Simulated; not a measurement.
# Hf2SiOF2: one candidate of a structure search

Where does this trial cell of Hf2SiOF2 go when cell and atoms are let free?

Computed with an electronic-structure code (DFT PBE, scalar-relativistic, plane waves, PAW, unless a step's input says otherwise).

## 1. The system as given

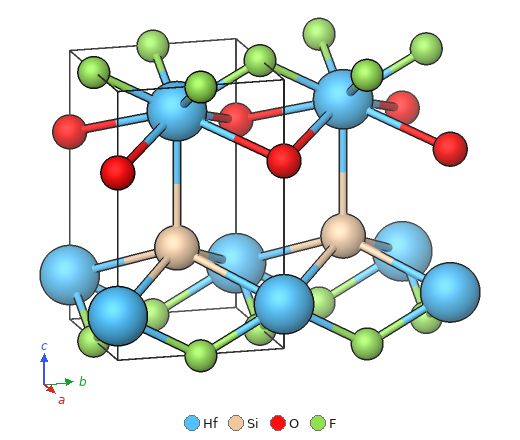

Start, viewed slightly off an axis; hafnium blue, silicon light orange, oxygen red, fluorine green. 1×2×1 cells are drawn. Atoms on the faces are drawn again on the opposite ones.

Structure file:

```
CELL_PARAMETERS angstrom
3.83841 0.00000 0.00000
0.00000 3.83841 0.00000
0.00000 0.00000 6.15007
ATOMIC_POSITIONS crystal
Hf 0.50000 0.50000 0.82875
Hf 0.00000 0.00000 0.16438
Si 0.50000 0.50000 0.32032
O 0.00000 0.00000 0.69730
F 0.50000 0.00000 0.99462
F 0.00000 0.50000 0.99462
```

Recipe of the guess: species swapped into a database cell of LaYMn2Si2 (P4mm, No. 99), with Si on the La sites, O on the Y sites, F on the Mn sites and Hf on the Si sites. Its size is a rough estimate.

## 2. A first look at the guess

Contents of input.yaml:

```yaml
crystal:
  lattice:
    - [3.83840687, 0.0, 0.0]
    - [0.0, 3.83840687, 0.0]
    - [0.0, 0.0, 6.15007095]
  atoms:
    - { symbol: Hf, position: [0.5, 0.5, 0.82874799] }
    - { symbol: Hf, position: [0.0, 0.0, 0.16438399] }
    - { symbol: Si, position: [0.5, 0.5, 0.320324] }
    - { symbol: O, position: [0.0, 0.0, 0.69730401] }
    - { symbol: F, position: [0.5, 0.0, 0.99462003] }
    - { symbol: F, position: [0.0, 0.5, 0.99462003] }
basis:
  ecutwfc: 420
kpoints:
  mp_grid: { grid: [4, 4, 4] }
hamiltonian:
  xc: pbe
scf:
  occupations: { method: gaussian, width: 0.1 }
  lower_state_search: "off"
output:
  forces: true
  stress: true
  eigenvalues: true
```

The run is started by

```
> dft run input.yaml --threads 1 --pin off --max-ram 2560MiB --backend cpu --events-out ev --progress --plain --runs-dir out
```

The log of the run:

```text
[... 39 lines left out ...]
SCF 1 converged in 8 iterations: F = -34261.700426 eV  dr2 = 5.99e-8
SCF converged after 8 iterations
Free energy (F): -34261.700426 eV
Harris-Foulkes:  -34261.700426 eV  (|F-HF|=9.14e-9)
Internal energy: -34261.689248 eV  (E = F + TS)
E sigma→0 (E₀):  -34261.694837 eV
Entropy (-TS):   -0.011178 eV (-1.863 meV/atom)
Fermi energy:    14.012575 eV
--- Per-component energies (eV) ---
  E_band       = -316.616130
  E_kinetic    = 1463.977559
  E_local      = -16011.001711  (includes V_loc(G=0)·N_el)
  E_nonlocal   = -2268.737898
  E_hartree    = 7340.692401
  E_xc         = -883.368841
  E_vxc        = -871.278190  (∫ρ·V_xc dr)
  E_paw        = -14921.139331  (= ΣΔE_a)
  E_vpaw       = 2689.044129  (= ΣTr[D̂ρ^β])
  E_aug_tail   = 0.006452  (compensation charges beyond the density's cutoff)
  E_ewald      = -8982.117879
  E_smearing   = -0.011178  (= −TS)
  E_closure    = -0.000000  (closes the sum)
  Σ components = -34261.700426   (vs F -34261.700426, Δ=0.00e0)
--- Forces (eV/Å), atoms counted from 1 ---
  atom   1  Hf     0.00000000     0.00000000    -4.21188421
  atom   2  Hf    -0.00000000     0.00000000     4.16993747
  atom   3  Si     0.00000000     0.00000000     2.08903755
  atom   4  O      0.00000000     0.00000000     2.28513074
  atom   5  F     -0.00000000     0.00000000    -2.16604722
  atom   6  F     -0.00000000     0.00000000    -2.16604722
  max |Σ_I F_I| component: 1.27e-4 eV/Å
--- Stress (GPa, compression-positive) ---
       -0.271115       0.000000       0.000000
        0.000000      -0.271115       0.000000
        0.000000       0.000000      -0.075447
  P = ⅓ Tr σ = -0.2059 GPa (-2.059 kbar)
--- Band table (eV; the first three rows and the last of 18) ---
  k-point 0: bands = ["-51.0740", "-49.9041", "-19.7807", "-19.7807", "-19.6803", "-18.8438", "-18.4983", "-18.4983", "-14.7037", "-14.6568", "-3.5214", "-1.0590", "-1.0590", "-1.0134", "-1.0082", "-0.9593", "-0.9593", "-0.9319", "0.1089", "0.1246", "0.1246", "0.1625", "0.2007", "0.2423", "0.2423", "2.5760", "2.5760", "2.6484", "3.4789", "4.2231", "4.2231", "6.6707", "10.6578", "10.9976", "10.9976", "13.0084", "13.3566", "14.0312", "14.2395", "14.2395", "14.3661", "15.3093", "15.5427", "15.8322", "16.3292", "16.4833"]
  k-point 1: bands = ["-51.0740", "-49.9041", "-19.7807", "-19.7807", "-19.6799", "-18.8448", "-18.4983", "-18.4983", "-14.7037", "-14.6560", "-3.5198", "-1.0591", "-1.0591", "-1.0133", "-1.0082", "-0.9593", "-0.9593", "-0.9325", "0.1097", "0.1246", "0.1246", "0.1625", "0.2007", "0.2423", "0.2423", "2.5759", "2.5759", "2.6750", "3.4771", "4.2214", "4.2214", "6.6686", "10.5422", "10.9997", "10.9997", "12.0996", "13.3697", "14.2509", "14.2509", "14.4812", "14.7326", "15.2837", "15.6884", "16.1766", "16.4937", "16.4937"]
  k-point 2: bands = ["-51.0740", "-49.9041", "-19.7807", "-19.7807", "-19.6794", "-18.8458", "-18.4984", "-18.4984", "-14.7036", "-14.6552", "-3.5182", "-1.0591", "-1.0591", "-1.0133", "-1.0082", "-0.9593", "-0.9593", "-0.9330", "0.1105", "0.1247", "0.1247", "0.1626", "0.2007", "0.2423", "0.2423", "2.5759", "2.5759", "2.7021", "3.4753", "4.2195", "4.2195", "6.6628", "10.5189", "11.0020", "11.0020", "11.4740", "13.3831", "14.2622", "14.2622", "14.6200", "15.0877", "15.2579", "15.9417", "16.0006", "16.5041", "16.5041"]
  k-point 17: bands = ["-51.0702", "-49.9002", "-20.1130", "-20.1130", "-19.4658", "-18.7540", "-18.7486", "-18.7486", "-14.0787", "-14.0787", "-3.4611", "-1.0817", "-1.0476", "-1.0476", "-1.0280", "-0.9599", "-0.9599", "-0.9495", "0.0811", "0.0851", "0.1137", "0.1137", "0.1662", "0.2650", "0.2650", "1.9311", "2.4099", "3.9539", "4.1423", "4.1423", "4.1624", "7.7279", "10.1018", "10.1018", "10.7414", "11.8080", "11.8080", "11.9715", "14.6814", "14.6814", "14.8264", "15.8822", "16.4325", "16.7079", "16.7101", "17.5514"]
```

It took 13 s on 1 thread of Intel Xeon at 2.50GHz (Skylake/Cascade Lake), shared host; peak memory 0.38 GiB.

The probe gives pressure -0.2 GPa, largest force 4.21 eV/Å, gap on this mesh none (metal). A cheap, loose relaxation comes first.

## 3. A loose first relaxation

input.yaml: that of step 2 with these lines changed.

```diff
@@ -25 +25,6 @@
   eigenvalues: true
+relax:
+  adjacent_minimum: "off"
+  f_tol: 0.04
+  max_steps: 70
+  cell: { stress_tol: 0.4 }
```

The run is started by

```
> dft run input.yaml --threads 1 --pin off --max-ram 2560MiB --backend cpu --events-out ev --progress --plain --runs-dir out
```

The log of the run:

```text
Warning: RAYON_NUM_THREADS=1 ignored (pool sized by the plan → 1); use --threads N
Engine: dft, x86_64-unknown-linux-gnu
Pseudopotentials: kind: paw
Pseudopotential: Hf, paw, valence charge 26, recommended cutoff 420 eV (normal), Hf.paw
Pseudopotential: Si, paw, valence charge 4, recommended cutoff 420 eV (normal), Si.paw
Pseudopotential: O, paw, valence charge 6, recommended cutoff 420 eV (normal), O.paw
Pseudopotential: F, paw, valence charge 7, recommended cutoff 420 eV (normal), F.paw
Functional definition: PBE
  parameter kappa = 0.804
  parameter beta = 0.06672455060314922
  exchange = pbe_x(kappa = kappa, mu = beta*pi^2/3)
  correlation = pbe_c(beta = beta)
Crystal: 6 atoms, lattice volume = 90.611 Å³
Basis set: ecut = 420 eV, 1781 PW (Γ), exchange–correlation on 54×54×90 points (8 copies of the dense FFT grid, shifted against one another)
Bands: 46, of which v1, the nominal top of the filled ones, is band 38 counted from 1 (37 counted from 0)
Symmetry: 8 space group operations
Space group: P4mm (ITA 99), of the structure as read, at distance tolerance 4.5e-5 Å
k-points: 18 of 64 (time reversal used)
Non-local potential: Hf, projectors of the file, l = 0: 3, l = 1: 2, l = 2: 2, l = 3: 3
Non-local potential: Si, projectors of the file, l = 0: 2, l = 1: 2, l = 2: 2
Non-local potential: O, projectors of the file, l = 0: 2, l = 1: 2, l = 2: 1
Non-local potential: F, projectors of the file, l = 0: 2, l = 1: 2, l = 2: 1
PAW form: soft (Blöchl's): semilocal exchange-correlation on the pseudo side does not see the compensation charge
PAW one-centre angular grid: Hf, 590 points (default); XC on 64 Gauss nodes
PAW one-centre angular grid: Si, 110 points (default); XC on 64 Gauss nodes
PAW one-centre angular grid: O, 110 points (default); XC on 64 Gauss nodes
PAW one-centre angular grid: F, 110 points (default); XC on 64 Gauss nodes
Initial density: superposition of atomic densities (neutral atoms: chi_scale 0, normalization atom), corrected by the library's trained network
Initial wavefunctions: pseudopotential atomic-orbital guess
Functional: x = pbe(κ = 0.804, μ = 0.2195149727645171), c = pbe(β = 0.06672455060314922)
SCF iter   1: F=—  HF=-34261.726342 eV  |F-HF|=—  |Δ(HF+E_count)|=         —  Δρ=9.91e-3  dr2=1.73e-1  ethr=1.77e-3  ⟨swp⟩=5.6  Hψ=2860  notcnv=0
preconditioner: auto → LDOS  [insulator: Δε(μ)=0.168 eV  Ē_g=13.721 eV  σ=0.100 eV  W_gap=0.59  n_scr=36 (ndim 8)  ℏωp=30.2 eV  f_vac=0.027  D(μ)=2.21/eV (n_scr^D=16)  ε∞_Penn≈5.8  β→1.0]
SCF iter   2: F=—  HF=-34261.776931 eV  |F-HF|=—  |Δ(HF+E_count)|=   5.06e-2  Δρ=1.91e-2  dr2=4.96e-1  ethr=2.28e-4  ⟨swp⟩=2.5  Hψ=1696  notcnv=0  defer=29  recentre
SCF iter   3: F=—  HF=-34261.705505 eV  |F-HF|=—  |Δ(HF+E_count)|=   7.14e-2  Δρ=5.85e-3  dr2=4.42e-2  ethr=2.28e-4  ⟨swp⟩=2.4  Hψ=1454  notcnv=0  defer=29
SCF iter   4: F=—  HF=-34261.700314 eV  |F-HF|=—  |Δ(HF+E_count)|=   5.19e-3  Δρ=9.35e-4  dr2=6.06e-4  ethr=5.82e-5  ⟨swp⟩=2.0  Hψ=1128  notcnv=0  defer=28
SCF iter   5: F=—  HF=-34261.700439 eV  |F-HF|=—  |Δ(HF+E_count)|=   1.25e-4  Δρ=2.06e-4  dr2=2.00e-5  ethr=7.98e-7  ⟨swp⟩=2.0  Hψ=1302  notcnv=0  defer=28
SCF iter   6: F=—  HF=-34261.700425 eV  |F-HF|=—  |Δ(HF+E_count)|=   1.45e-5  Δρ=6.44e-5  dr2=2.69e-6  ethr=2.63e-8  ⟨swp⟩=2.0  Hψ=1470  notcnv=0  defer=28
SCF iter   7: F=—  HF=-34261.700426 eV  |F-HF|=—  |Δ(HF+E_count)|=   1.23e-6  Δρ=2.36e-5  dr2=4.49e-7  ethr=3.54e-9  ⟨swp⟩=2.0  Hψ=1470  notcnv=0  defer=28
SCF iter   8: F=-34261.700426 eV  HF=-34261.700426 eV  |F-HF|=9.10e-9  |Δ(HF+E_count)|=   2.52e-7  Δρ=8.48e-6  dr2=6.00e-8  ethr=1.32e-10  ⟨swp⟩=9.9  Hψ=3692  notcnv=0
SCF 1 converged in 8 iterations: F = -34261.700426 eV  dr2 = 6.00e-8
relax step   1: F+E_penalty+E_count = -34261.70042621 eV  Δ(F+E_penalty+E_count) = +0.000e0 eV  max|allowed force component| = 4.212e0 eV/Å  Δτ_max = 0.0000 Å  P = -0.206 GPa  Ω = 90.611 Å³  (8 SCF iters, dr2 threshold 1.00e-7 eV, accepted)
[... from here on, the SCF cycles and remarks between the steps are left out ...]
relax step   2: F+E_penalty+E_count = -34263.61526891 eV  Δ(F+E_penalty+E_count) = -1.915e0 eV  max|allowed force component| = 3.241e0 eV/Å  Δτ_max = 0.1948 Å  P = -4.669 GPa  Ω = 88.170 Å³  energy of the carried Pulay correction = +6.728e-3 eV  (10 SCF iters, dr2 threshold 6.00e-7 eV, accepted)
relax step   3: F+E_penalty+E_count = -34264.86949749 eV  Δ(F+E_penalty+E_count) = -1.254e0 eV  max|allowed force component| = 1.612e0 eV/Å  Δτ_max = 0.1940 Å  P = -2.384 GPa  Ω = 83.706 Å³  energy of the carried Pulay correction = +1.952e-2 eV  (11 SCF iters, dr2 threshold 6.00e-7 eV, accepted)
relax step   4: F+E_penalty+E_count = -34265.78281797 eV  Δ(F+E_penalty+E_count) = -9.133e-1 eV  max|allowed force component| = 1.859e0 eV/Å  Δτ_max = 0.1797 Å  P = +3.613 GPa  Ω = 78.705 Å³  energy of the carried Pulay correction = +3.465e-2 eV  (11 SCF iters, dr2 threshold 6.00e-7 eV, accepted)
relax step   5: F+E_penalty+E_count = -34266.23126626 eV  Δ(F+E_penalty+E_count) = -4.484e-1 eV  max|allowed force component| = 8.695e-1 eV/Å  Δτ_max = 0.1131 Å  P = +2.245 GPa  Ω = 78.898 Å³  energy of the carried Pulay correction = +3.405e-2 eV  (8 SCF iters, dr2 threshold 6.00e-7 eV, accepted)
relax step   6: F+E_penalty+E_count = -34266.41730476 eV  Δ(F+E_penalty+E_count) = -1.860e-1 eV  max|allowed force component| = 5.708e-1 eV/Å  Δτ_max = 0.1068 Å  P = -1.906 GPa  Ω = 80.536 Å³  energy of the carried Pulay correction = +2.901e-2 eV  (10 SCF iters, dr2 threshold 6.00e-7 eV, accepted)
relax step   7: F+E_penalty+E_count = -34266.69878079 eV  Δ(F+E_penalty+E_count) = -2.815e-1 eV  max|allowed force component| = 5.791e-1 eV/Å  Δτ_max = 0.1538 Å  P = -2.091 GPa  Ω = 79.778 Å³  energy of the carried Pulay correction = +3.133e-2 eV  (12 SCF iters, dr2 threshold 6.00e-7 eV, accepted)
relax step   8: F+E_penalty+E_count = -34266.76101542 eV  Δ(F+E_penalty+E_count) = -6.223e-2 eV  max|allowed force component| = 1.447e0 eV/Å  Δτ_max = 0.1209 Å  P = +0.822 GPa  Ω = 78.223 Å³  energy of the carried Pulay correction = +3.616e-2 eV  (13 SCF iters, dr2 threshold 6.00e-7 eV, accepted)
relax step   9: F+E_penalty+E_count = -34266.80204295 eV  Δ(F+E_penalty+E_count) = -4.103e-2 eV  max|allowed force component| = 6.871e-1 eV/Å  Δτ_max = 0.0781 Å  P = -0.055 GPa  Ω = 78.502 Å³  energy of the carried Pulay correction = +3.528e-2 eV  (12 SCF iters, dr2 threshold 6.00e-7 eV, accepted)
relax step  10: F+E_penalty+E_count = -34266.82990360 eV  Δ(F+E_penalty+E_count) = -2.786e-2 eV  max|allowed force component| = 7.574e-2 eV/Å  Δτ_max = 0.0263 Å  P = -0.171 GPa  Ω = 78.329 Å³  energy of the carried Pulay correction = +3.582e-2 eV  (7 SCF iters, dr2 threshold 6.00e-7 eV, accepted)
relax step  11: F+E_penalty+E_count = -34266.83111284 eV  Δ(F+E_penalty+E_count) = -1.209e-3 eV  max|allowed force component| = 6.155e-2 eV/Å  Δτ_max = 0.0087 Å  P = +0.276 GPa  Ω = 78.105 Å³  energy of the carried Pulay correction = +3.653e-2 eV  (6 SCF iters, dr2 threshold 6.00e-7 eV, accepted)
relax step  12: F+E_penalty+E_count = -34266.83094180 eV  Δ(F+E_penalty+E_count) = +1.710e-4 eV  max|allowed force component| = 1.492e-2 eV/Å  Δτ_max = 0.0031 Å  P = -0.067 GPa  Ω = 78.240 Å³  energy of the carried Pulay correction = +3.610e-2 eV  (6 SCF iters, dr2 threshold 2.37e-7 eV, accepted)
relax step  13: F+E_penalty+E_count = -34267.08207582 eV  Δ(F+E_penalty+E_count) = -2.511e-1 eV  max|allowed force component| = 2.183e-2 eV/Å  Δτ_max = 0.0000 Å  P = +3.146 GPa  Ω = 78.240 Å³  stress off target by 8.90e0 GPa  SCF on the basis re-selected at this cell (its energy is not comparable with the rows above)  (8 SCF iters)
relax step  14: F+E_penalty+E_count = -34267.13681857 eV  Δ(F+E_penalty+E_count) = -5.474e-2 eV  max|allowed force component| = 1.587e-1 eV/Å  Δτ_max = 0.0138 Å  P = +1.199 GPa  Ω = 79.005 Å³  energy of the carried Pulay correction = -2.340e-3 eV  (7 SCF iters, dr2 threshold 6.00e-7 eV, accepted)
relax step  15: F+E_penalty+E_count = -34267.14097380 eV  Δ(F+E_penalty+E_count) = -4.155e-3 eV  max|allowed force component| = 4.827e-2 eV/Å  Δτ_max = 0.0249 Å  P = -0.453 GPa  Ω = 80.059 Å³  energy of the carried Pulay correction = -5.434e-3 eV  (9 SCF iters, dr2 threshold 6.00e-7 eV, accepted)
relax step  16: F+E_penalty+E_count = -34267.14237128 eV  Δ(F+E_penalty+E_count) = -1.397e-3 eV  max|allowed force component| = 1.175e-2 eV/Å  Δτ_max = 0.0040 Å  P = +0.003 GPa  Ω = 79.802 Å³  energy of the carried Pulay correction = -4.685e-3 eV  (8 SCF iters, dr2 threshold 6.00e-7 eV, accepted)
relax step  17: F+E_penalty+E_count = -34267.14915540 eV  Δ(F+E_penalty+E_count) = -6.784e-3 eV  max|allowed force component| = 1.115e-2 eV/Å  Δτ_max = 0.0000 Å  P = +0.155 GPa  Ω = 79.802 Å³  stress off target by 3.53e-1 GPa  SCF on the basis re-selected at this cell (its energy is not comparable with the rows above)  (7 SCF iters)
basis re-selected at this cell: Δ(F+E_penalty+E_count) = -6.784e-3 eV, ΔP = +0.152 GPa vs the last step (what re-selecting the basis moved, of the pressure what is left beyond the Pulay correction that the steps carried, after the strain that the cell walked since its last selection, with what the two solves' SCF thresholds leave and, on support functions, any second-order correction that the steps lacked; it is no measure of the basis error at this ecutwfc). This SCF's stress stands 3.53e-1 GPa from its target on what of the cell is left free (relax.cell.stress_tol is 4.00e-1 GPa) and its largest allowed force component is 1.11e-2 eV/Å (relax.f_tol is 4.00e-2 eV/Å): within both
SCF converged after 7 iterations
Free energy (F): -34267.149155 eV
Harris-Foulkes:  -34267.149155 eV  (|F-HF|=1.75e-9)
Internal energy: -34267.141771 eV  (E = F + TS)
E sigma→0 (E₀):  -34267.145463 eV
Entropy (-TS):   -0.007384 eV (-1.231 meV/atom)
Fermi energy:    15.875691 eV
--- Per-component energies (eV) ---
  E_band       = -104.324310
  E_kinetic    = 1470.172063
  E_local      = -14829.138367  (includes V_loc(G=0)·N_el)
  E_nonlocal   = -2268.047409
  E_hartree    = 6857.064109
  E_xc         = -886.974618
  E_vxc        = -876.040238  (∫ρ·V_xc dr)
  E_paw        = -14923.389037  (= ΣΔE_a)
  E_vpaw       = 2684.591955  (= ΣTr[D̂ρ^β])
  E_aug_tail   = 0.006670  (compensation charges beyond the density's cutoff)
  E_ewald      = -9686.835183
  E_smearing   = -0.007384  (= −TS)
  E_closure    = 0.000000  (closes the sum)
  Σ components = -34267.149155   (vs F -34267.149155, Δ=0.00e0)
--- Forces (eV/Å), atoms counted from 1 ---
  atom   1  Hf    -0.00000000    -0.00000000    -0.01113948
  atom   2  Hf     0.00000000     0.00000000     0.00861401
  atom   3  Si     0.00000000    -0.00000000    -0.00213444
  atom   4  O      0.00000000    -0.00000000    -0.00038540
  atom   5  F      0.00000000     0.00000000     0.00254305
  atom   6  F     -0.00000000    -0.00000000     0.00254305
  max |Σ_I F_I| component: 4.08e-5 eV/Å
--- Stress (GPa, compression-positive) ---
        0.056120       0.000000       0.000000
        0.000000       0.056120       0.000000
        0.000000       0.000000       0.353191
  P = ⅓ Tr σ = 0.1551 GPa (1.551 kbar)
--- Band table (eV; the first three rows and the last of 18) ---
  k-point 0: bands = ["-48.2039", "-46.9704", "-16.8998", "-16.6550", "-16.6550", "-15.9271", "-15.4293", "-15.4293", "-10.8544", "-9.1940", "-4.1986", "1.8566", "1.8591", "1.8591", "1.8681", "1.8783", "1.9074", "1.9074", "3.0679", "3.0831", "3.0831", "3.0845", "3.1102", "3.1421", "3.1421", "5.7916", "7.0065", "7.0065", "7.4034", "8.0219", "10.4106", "10.4106", "10.5565", "11.2042", "11.2042", "13.2502", "13.9625", "15.7133", "15.8668", "17.3727", "17.3727", "17.4742", "18.2215", "18.2215", "18.3851", "19.5754"]
[... 3 lines left out ...]
--- Relaxed structure (15 steps of the walk, 15 accepted, 2 SCFs on fresh bases) ---
  F+E_penalty+E_count = -34267.14915540 eV   max|allowed force component| = 1.115e-2 eV/Å   (the final SCF, on the basis selected at the relaxed cell)
  cell:  # Å, volume = 79.8021 Å³
    - [3.2066415065718665, 0.0, 7.669788055514572e-32]
    - [0.0, 3.2066415065718665, 0.0]
    - [1.228888502715637e-31, 0.0, 7.76092692052047]
  atoms:
    - { symbol: Hf, position: [0.5, 0.5, 0.7484756298636424] }
    - { symbol: Hf, position: [-9.339912275625493e-33, 0.0, 0.18789810471283286] }
    - { symbol: Si, position: [0.5, 0.5, 0.3927918114449782] }
    - { symbol: O, position: [2.357504662027777e-32, 0.0, 0.7129485658319623] }
    - { symbol: F, position: [0.5, 0.0, 0.9789429690732924] }
    - { symbol: F, position: [3.2540735214350564e-33, 0.5, 0.9789429690732924] }
```

Run time: 5 min. Hardware: 1 thread of Intel Xeon at 2.50GHz (Skylake/Cascade Lake), shared host; peak memory 0.41 GiB.

Relaxation path:

```csv
step,energy from step 1 (eV/cell),largest force component (eV/Å),pressure (GPa),volume (Å³)
1,0.0000,4.2119,-0.21,90.61
2,-1.9148,3.2406,-4.67,88.17
3,-3.1691,1.6115,-2.38,83.71
4,-4.0824,1.8595,3.61,78.71
5,-4.5308,0.8695,2.24,78.90
6,-4.7169,0.5708,-1.91,80.54
7,-4.9984,0.5791,-2.09,79.78
8,-5.0606,1.4465,0.82,78.22
9,-5.1016,0.6871,-0.06,78.50
10,-5.1295,0.0757,-0.17,78.33
11,-5.1307,0.0615,0.28,78.10
12,-5.1305,0.0149,-0.07,78.24
13,-5.3816,0.0218,3.15,78.24
14,-5.4364,0.1587,1.20,79.00
15,-5.4405,0.0483,-0.45,80.06
16,-5.4419,0.0117,0.00,79.80
17,-5.4487,0.0111,0.16,79.80
```

Step 1 is the start. Steps 13, 17 each repeat the geometry before them on a plane-wave basis chosen anew, so the energy can jump there without any move.

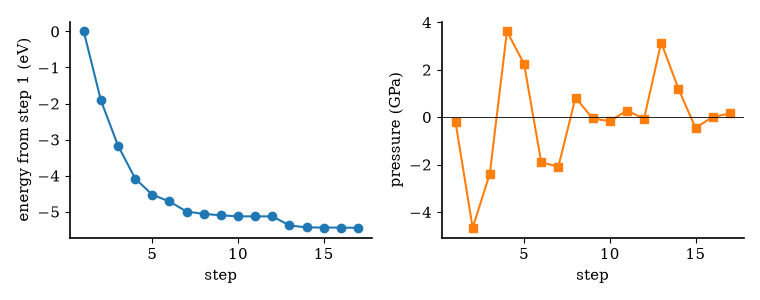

Energy and pressure along the relaxation.

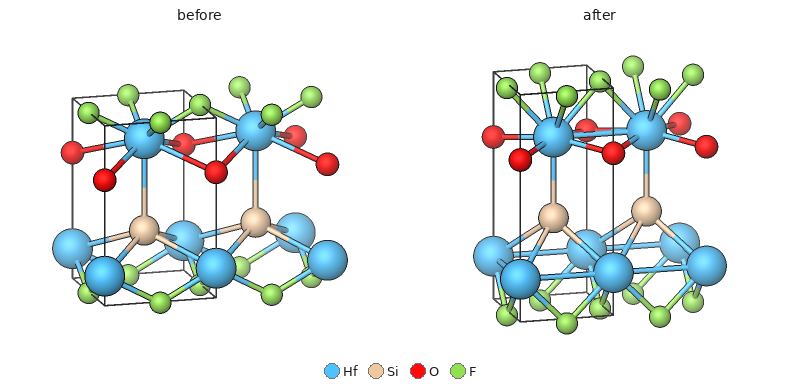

The structure before (left) and after (right) the relaxation, drawn at the same scale.

|  | before | after | change |
| --- | --- | --- | --- |
| a (Å) | 3.838 | 3.207 | -16.5 % |
| b (Å) | 3.838 | 3.207 | -16.5 % |
| c (Å) | 6.150 | 7.761 | +26.2 % |
| volume (Å³/atom) | 15.10 | 13.30 | -11.9 % |
| shortest distance (Å) | 2.173 | 2.267 | +4.3 % |
| space group (0.01 Å) | P4mm | P4mm | same |

Forces and stress were held to the start's 8 operations: a distortion of lower symmetry was not tested.

[end of part 1 of 2]
